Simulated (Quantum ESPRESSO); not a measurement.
# How the atoms sit in NaTiO₂

NaTiO₂ (space group R3̄m, No. 166), a = 2.955 Å and c = 16.490 Å. The picture shows the structure after relaxing cell and atoms with PBEsol in Quantum ESPRESSO.

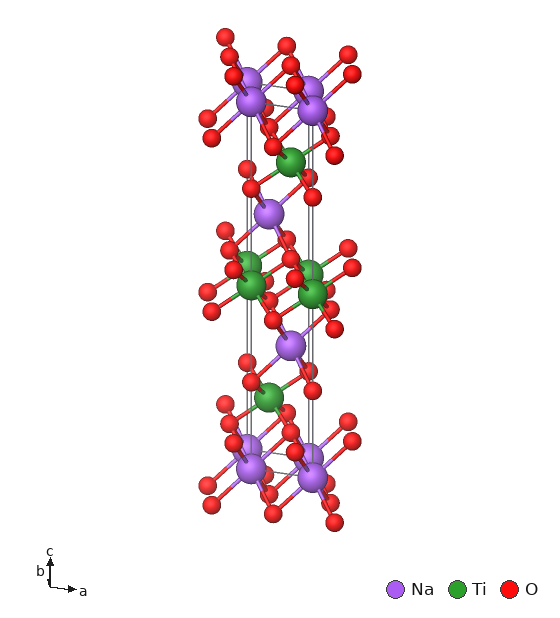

Thin lines mark the conventional cell. Atoms beyond the cell are drawn where they complete the neighbours of those inside.

## Questions

1. How many O atoms surround each Na, and how far away?
2. By how many O atoms is Ti surrounded, and in which shape?

## Answers

1. Six O, 2.34 Å away.
2. Six O, at the corners of an octahedron, 2.06 Å away.

Whether NaTiO₂ takes this structure at room conditions isn't tested here.

Cost of the run (Quantum ESPRESSO's pw.x, cell relaxation, PBEsol, NaTiO2, 4 atoms, k-mesh 12×12×12, cutoff 612.3 eV): 3.6 min of wall time on 8 MPI ranks of Arm Neoverse V2, shared host.

[This study's Quantum ESPRESSO runs used version 7.5.]
